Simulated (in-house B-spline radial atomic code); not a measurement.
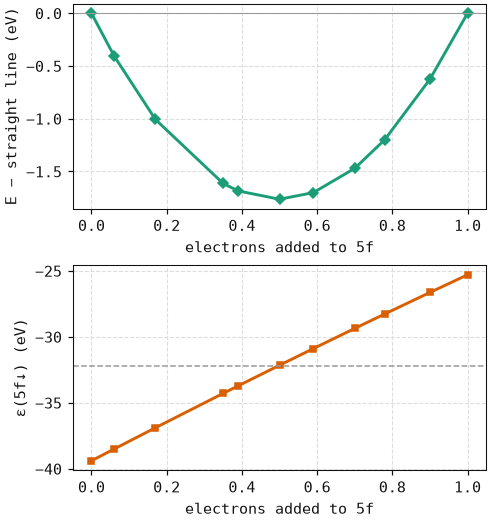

Theory: scalar-relativistic (spin-free one-electron X2C) wB97X, spin-polarised, spherical fractional occupations, Fermi nucleus, basis-set limit (computed with an in-house B-spline radial code). The occupation of the 5f shell is varied from No³⁺ ([Rn] 5f13 (high spin)) to No²⁺ ([Rn] 5f14), with spherical fractional occupations. The plot shows the total energy less the straight line between the end points, and the eigenvalue of 5f↓ (the dashed line is minus the energy to take the whole electron out).

Q: Is the energy convex or concave in the occupation, and by how much?

A: The curve is convex (below the straight line), with the largest deviation among the points computed, −1.76 eV, at 0.5. The end points differ by 32.2 eV, the energy to take the electron out. The eigenvalue, which is the slope of the energy (Janak's theorem), moves from −39.4 eV at 0 to −25.3 eV at 1; for a straight line it would stay constant, and a parabola would sag by an eighth of this change, scaled to a whole electron, 1.76 eV. Convexity is the mark of the delocalisation error, which puts fractional charges too low; for p, d and f shells the spherical spreading of the fraction adds to it. Exact exchange at spherical fractional occupations leaves self-interaction in partly filled shells, which adds to the curvature.

Run times: 11 timed runs behind this took 2.7 to 2.9 s of wall time each (median 2.8 s), on one thread (processor not recorded).
